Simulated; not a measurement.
# SnGe2Te3: the cost of one run

Computed with an electronic-structure code (DFT PBE, scalar-relativistic, plane waves, PAW, unless a step's input says otherwise).

1 further run of the same task is left out (set aside as unsound or not needed).

## 1. Starting point

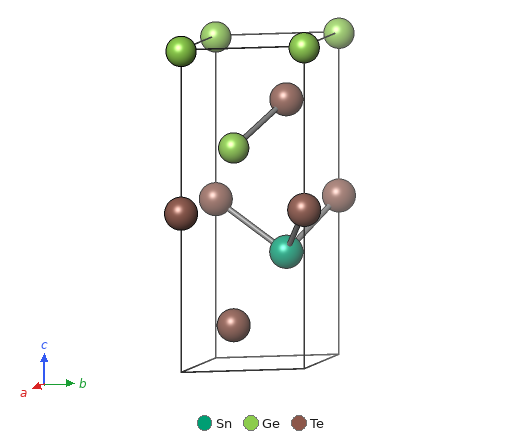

The starting structure, seen slightly off an axis (tin teal, germanium green, tellurium brown). Atoms on the faces are drawn again on the opposite ones.

As a file:

```
CELL_PARAMETERS angstrom
4.31895 0.00000 0.00000
-2.15947 3.74032 0.00000
0.00000 0.00000 11.04872
ATOMIC_POSITIONS crystal
Sn 0.33333 0.66667 0.33635
Ge 0.00000 0.00000 0.99507
Ge 0.66667 0.33333 0.67697
Te 0.00000 0.00000 0.49213
Te 0.66667 0.33333 0.12737
Te 0.33333 0.66667 0.80911
```

It is the end of an earlier relaxation with the same method, from a generated guess; it is a trial structure. At a tolerance of 0.02 Å it has space group P3m1 (No. 156); it has 29.75 Å³/atom, an uncorrected energy of -0.15 eV/atom over the elements.

## 2. Electronic structure at the relaxed geometry

input.yaml reads:

```yaml
crystal:
  lattice:
    - [4.3189498229, 0.0, 0.0]
    - [-2.1594749115, 3.7403202643, 0.0]
    - [0.0, 0.0, 11.0487192239]
  atoms:
    - { symbol: Sn, position: [0.3333333333, 0.6666666667, 0.3363529626] }
    - { symbol: Ge, position: [0.0, 0.0, 0.9950742918] }
    - { symbol: Ge, position: [0.6666666667, 0.3333333333, 0.6769669565] }
    - { symbol: Te, position: [0.0, 0.0, 0.492130008] }
    - { symbol: Te, position: [0.6666666667, 0.3333333333, 0.127368624] }
    - { symbol: Te, position: [0.3333333333, 0.6666666667, 0.8091070773] }
basis:
  ecutwfc: 420
kpoints:
  mp_grid: { grid: [12, 12, 4] }
  band_path:
    path:
      - [[0.0, 0.0, 0.0], [0.5, 0.0, 0.0], [0.33333333, 0.33333333, 0.0], [0.0, 0.0, 0.0], [0.0, 0.0, 0.5], [0.5, 0.0, 0.5], [0.33333333, 0.33333333, 0.5], [0.0, 0.0, 0.5]]
      - [[0.5, 0.0, 0.5], [0.5, 0.0, 0.0]]
      - [[0.33333333, 0.33333333, 0.5], [0.33333333, 0.33333333, 0.0]]
    npoints: 14
hamiltonian:
  xc: pbe
scf:
  occupations: { method: gaussian, width: 0.02 }
  n_extra_bands: 15
output:
  forces: true
  stress: true
  eigenvalues: true
  populations: true
  dos: { projected: true, de: 0.02, nscf_kmesh: { grid: [18, 18, 6] } }
  bader: true
```

Started as:

```
dft run input.yaml --threads 1 --pin off --max-ram 2560MiB --backend cpu --events-out ev --progress --plain --runs-dir out
```

Q: Estimate wall time and peak memory on 1 thread of AMD EPYC (Zen 3), shared host.

About 15 min, with a peak of 1.4 GiB.
